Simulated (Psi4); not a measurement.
# PBE/6-31G(d) (spherical functions) run of C4H8 (cis-2-butene)

What is the energy change on altering one bond length of C4H8 (cis-2-butene) at PBE/6-31G* (spherical functions)? 

Program for the calculation: Psi4 1.11.

2 further runs of the same task are left out: 2 set aside as unsound or not needed. Runs told in other sessions of the task aren't counted.

**Experimental background.**

NIST CCCBDB quotes, for the gas: dipole moment 0.26 D.

The runs below are set against these values where they give the same quantity.

**1. The structure to begin with**

C4H8 has 12 atoms, charge 0, and is taken as a singlet. SMILES: `C/C=C\C`. Geometry: relaxed at PBE0-D4/def2-TZVP.

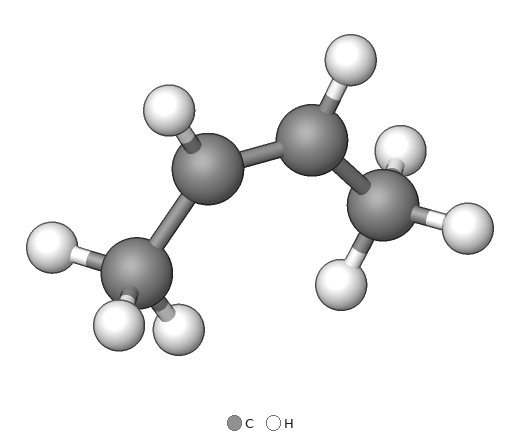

The structure, seen from a chosen angle (carbon grey, hydrogen white).

**2. Energy and gradient at PBE/6-31G(d) (spherical functions)**

c4h8.inp reads:

```
memory 2.2 GB

molecule geom {
  0 1
  C
  C 1 r2
  C 2 r3 1 a3
  C 3 r4 2 a4 1 d4
  H 1 r5 2 a5 3 d5
  H 1 r6 5 a6 2 d6
  H 1 r7 6 a7 5 d7
  H 2 r8 3 a8 4 d8
  H 3 r9 2 a9 8 d9
  H 4 r10 3 a10 9 d10
  H 4 r11 10 a11 3 d11
  H 4 r12 11 a12 10 d12

  r2 = 1.491
  r3 = 1.330213
  a3 = 127.60258
  r4 = 1.490997
  a4 = 127.60539
  d4 = -0.00738
  r5 = 1.094813
  a5 = 110.72591
  d5 = 120.93134
  r6 = 1.094802
  a6 = 106.49782
  d6 = -120.44337
  r7 = 1.089991
  a7 = 107.84562
  d7 = 115.54079
  r8 = 1.08789
  a8 = 117.15469
  d8 = 179.97503
  r9 = 1.087896
  a9 = 117.15483
  d9 = 0.01512
  r10 = 1.094844
  a10 = 110.72179
  d10 = 58.95543
  r11 = 1.090038
  a11 = 107.84637
  d11 = -124.01366
  r12 = 1.094829
  a12 = 107.8486
  d12 = 114.65285
  symmetry c1
}

set globals {
  basis 6-31G*
  puream true
  e_convergence 1e-09
  d_convergence 1e-08
  scf_type pk
  dft_radial_points 99
  dft_spherical_points 590
}

result, w = gradient('pbe', return_wfn=True)
oeprop(w, 'QUADRUPOLE', 'MULLIKEN_CHARGES', 'LOWDIN_CHARGES', title='PBE')
print_variables()
```

Command:

```bash
psi4 c4h8.inp c4h8.out -n 1
```

c4h8.out, shortened:

```text
[...]
  Running in c1 symmetry.
[...]
  Nuclear repulsion =  117.996742388638680
[...]
  Multiplicity = 1
[...]
  Nalpha       = 16
  Nbeta        = 16
[...]
    Number of basis functions: 72
[...]
   @RKS iter   1:  -156.49977338690150   -1.02390e-01   1.28703e-02 ADIIS/DIIS
[...]
   @RKS iter  11:  -156.98481928222691   -4.71800e-12   3.28422e-09 DIIS
[...]
    Orbital Energies [Eh]
    ---------------------
    Doubly Occupied:
       1A     -9.877577     2A     -9.877021     3A     -9.874871
       4A     -9.874845     5A     -0.715222     6A     -0.648189
       7A     -0.582618     8A     -0.462608     9A     -0.420998
      10A     -0.364634    11A     -0.360607    12A     -0.349754
      13A     -0.332448    14A     -0.308577    15A     -0.281867
      16A     -0.200391
[...]
  @RKS Final Energy:  -156.98481928222691
   => Energetics <=
    Nuclear Repulsion Energy =            117.9967423886386797
    One-Electron Energy =                -443.3945586392999871
    Two-Electron Energy =                 192.8861733890896915
    DFT Exchange-Correlation Energy =     -24.4731764206552889
    Empirical Dispersion Energy =           0.0000000000000000
    VV10 Nonlocal Energy =                  0.0000000000000000
    Total Energy =                       -156.9848192822269084
[...]
  -Total Gradient:
     Atom            X                  Y                   Z
    ------   -----------------  -----------------  -----------------
       1       -0.000019170606    -0.000896383208    -0.001276572993
       2        0.000004904669    -0.009414484416     0.007694546221
       3        0.000031160313     0.009841254841    -0.007148790543
       4       -0.000007534522    -0.000990119180    -0.001173421227
       5        0.005822522748    -0.003605905018     0.003350076907
       6       -0.005806270333    -0.003628423407     0.003350122702
       7       -0.000007703685     0.006778884804     0.003341777683
       8        0.000001458625    -0.007219798417    -0.002603219262
       9       -0.000015504419    -0.000675361556    -0.007641967728
      10        0.005797757835     0.004152388805    -0.002628285722
      11       -0.000004454758     0.001498221789     0.007375864585
      12       -0.005797171529     0.004160481630    -0.002639148633
[...]
 Multipole Moments:
 ------------------------------------------------------------------------------------
     Multipole            Electronic (a.u.)      Nuclear  (a.u.)        Total (a.u.)
 ------------------------------------------------------------------------------------
 L = 1.  Multiply by 2.5417464519 to convert [e a0] to [Debye]
 Dipole X            :          0.0007172           -0.0010805           -0.0003633
 Dipole Y            :          1.0610485           -1.1084083           -0.0473598
 Dipole Z            :          1.3775539           -1.4390428           -0.0614889
 Magnitude           :                                                    0.0776142
 L = 2.  Multiply by 1.3450342976 to convert [e a0^2] to [Debye ang]
 Quadrupole XX       :        -31.3797958           10.9920135          -20.3877823
 Quadrupole XY       :         -0.0067371            0.0064413           -0.0002957
[...]
  Mulliken Charges: (a.u.)
   Center  Symbol    Alpha    Beta     Spin     Total
       1     C     3.26990  3.26990  0.00000 -0.53981
       2     C     3.04742  3.04742  0.00000 -0.09485
       3     C     3.04742  3.04742  0.00000 -0.09485
       4     C     3.26990  3.26990  0.00000 -0.53980
       5     H     0.41449  0.41449  0.00000  0.17103
       6     H     0.41451  0.41451  0.00000  0.17097
       7     H     0.41700  0.41700  0.00000  0.16600
       8     H     0.43667  0.43667  0.00000  0.12666
       9     H     0.43667  0.43667  0.00000  0.12665
      10     H     0.41450  0.41450  0.00000  0.17101
      11     H     0.41700  0.41700  0.00000  0.16600
[...]
```

It took 32 s on 1 thread of Intel Xeon Platinum 8259CL at 2.50GHz (Skylake/Cascade Lake), shared host; peak memory 1.5 GiB.

**3. The distorted shape, same level**

calc.py reads:

```python
import psi4

psi4.set_memory(2200000000)
psi4.set_num_threads(1)
psi4.core.set_output_file('output.dat', False)

m = psi4.geometry("""
0 1
C     -1.90063173     2.65094749    -0.04336355
C     -1.24402749     0.45468889     1.59495342
C      0.55164696    -1.26214619     1.21166027
C      2.35115756    -1.41457150    -0.95103680
H     -3.87053894     2.53733716    -0.66536690
H     -1.71644013     4.42602393     1.00326127
H     -0.71497977     2.78230235    -1.72255528
H     -2.38296543     0.25766605     3.29506442
H      0.75288390    -2.74108365     2.62540217
H      2.11620980    -3.48631793    -2.09733144
H      2.08735179     0.09932589    -2.32275120
H      4.30749653    -1.33121568    -0.28301861
units au
symmetry c1
no_reorient
no_com
""")

psi4.set_options({
    'basis': '6-31G*',
    'reference': 'rks',
    'puream': True,
    'e_convergence': 1e-09,
    'd_convergence': 1e-08,
    'scf_type': 'pk',
    'dft_radial_points': 99,
    'dft_spherical_points': 590,
})

energy_value, wavefunction = psi4.gradient('pbe', molecule=m, return_wfn=True)
psi4.oeprop(wavefunction, 'QUADRUPOLE', 'MAYER_INDICES', 'LOWDIN_CHARGES')
print('gradient / Eh bohr^-1')
print(energy_value.np.round(6))
print(f'energy = {wavefunction.energy():.10f} Eh')
```

Command:

```bash
python calc.py
```

output.dat, shortened:

```text
[...]
  Running in c1 symmetry.
[...]
  Nuclear repulsion =  117.409394571763542
[...]
  Multiplicity = 1
[...]
  Nalpha       = 16
  Nbeta        = 16
[...]
    Number of basis functions: 72
[...]
   @RKS iter   1:  -156.48728155525049   -1.35892e-01   1.28391e-02 ADIIS/DIIS
[...]
   @RKS iter  12:  -156.97502374162008   -1.64846e-12   4.38133e-09 DIIS
[...]
    Orbital Energies [Eh]
    ---------------------
    Doubly Occupied:
       1A     -9.890813     2A     -9.879274     3A     -9.878676
       4A     -9.875978     5A     -0.715507     6A     -0.645189
       7A     -0.579818     8A     -0.462278     9A     -0.420780
      10A     -0.362572    11A     -0.361537    12A     -0.343938
      13A     -0.328609    14A     -0.306716    15A     -0.283167
      16A     -0.201060
[...]
  @RKS Final Energy:  -156.97502374162008
   => Energetics <=
    Nuclear Repulsion Energy =            117.4093945717635421
    One-Electron Energy =                -442.2281269675215185
    Two-Electron Energy =                 192.2658462433321063
    DFT Exchange-Correlation Energy =     -24.4221375891941861
    Empirical Dispersion Energy =           0.0000000000000000
    VV10 Nonlocal Energy =                  0.0000000000000000
    Total Energy =                       -156.9750237416200775
[...]
  -Total Gradient:
     Atom            X                  Y                   Z
    ------   -----------------  -----------------  -----------------
       1        0.000409931850     0.000852607604    -0.001208188062
       2        0.009045305632    -0.009172777133    -0.001042184669
       3       -0.010125954381     0.011293378429     0.004370788835
       4        0.007757390928     0.051537457047     0.025029672216
       5        0.007169347117    -0.000227245559     0.002522818391
       6       -0.000410103153    -0.006832125184    -0.003290046521
       7       -0.004084616027    -0.000862695151     0.006290427264
       8        0.004342734400     0.000064732084    -0.006238433907
       9       -0.001454617684     0.005541066202    -0.004871532699
      10       -0.006852813321    -0.052015266502    -0.027899782725
      11        0.001139294260    -0.003052406513     0.006709357781
      12       -0.006936085441     0.002872927086    -0.000371786966
[...]
```

The script printed:

```text
gradient / Eh bohr^-1
[[ 4.1000e-04  8.5300e-04 -1.2080e-03]
 [ 9.0450e-03 -9.1730e-03 -1.0420e-03]
 [-1.0126e-02  1.1293e-02  4.3710e-03]
 [ 7.7570e-03  5.1537e-02  2.5030e-02]
 [ 7.1690e-03 -2.2700e-04  2.5230e-03]
 [-4.1000e-04 -6.8320e-03 -3.2900e-03]
 [-4.0850e-03 -8.6300e-04  6.2900e-03]
 [ 4.3430e-03  6.5000e-05 -6.2380e-03]
 [-1.4550e-03  5.5410e-03 -4.8720e-03]
 [-6.8530e-03 -5.2015e-02 -2.7900e-02]
 [ 1.1390e-03 -3.0520e-03  6.7090e-03]
 [-6.9360e-03  2.8730e-03 -3.7200e-04]]
energy = -156.9750237416 Eh
```

It took 32 s on 1 thread of Intel Xeon Platinum 8259CL at 2.50GHz (Skylake/Cascade Lake), shared host; peak memory 1.5 GiB.

**4. Summary of results**

Level: PBE/6-31G* (spherical functions).

| quantity | value |
| --- | --- |
| first shape: total energy | -156.98482 Eh |
| first shape: dipole moment | 0.20 D |
| first shape: HOMO energy | -5.45 eV |
| first shape: LUMO energy | 0.22 eV |
| first shape: HOMO–LUMO gap | 5.67 eV |
| first shape: largest force on an atom | 0.625 eV/Å |
| distorted shape: total energy | -156.97502 Eh |
| distorted shape: dipole moment | 0.24 D |
| distorted shape: HOMO energy | -5.47 eV |
| distorted shape: LUMO energy | 0.09 eV |
| distorted shape: HOMO–LUMO gap | 5.56 eV |
| distorted shape: largest force on an atom | 3.056 eV/Å |
| energy change with the C4–H10 bond stretched from 1.095 to 1.259 Å | 0.267 eV |

In words: With the C4–H10 bond stretched from 1.095 to 1.259 Å the energy rises by 0.27 eV (25.7 kJ/mol). The first shape isn't relaxed at this level, so the change isn't measured from a minimum. The largest force (first shape) is 0.63 eV/Å: the shape isn't a stationary point for this species at this level. Experiment gives 0.26 D for the dipole moment (NIST CCCBDB), so the computed value is 0.06 D (24 %) too low.
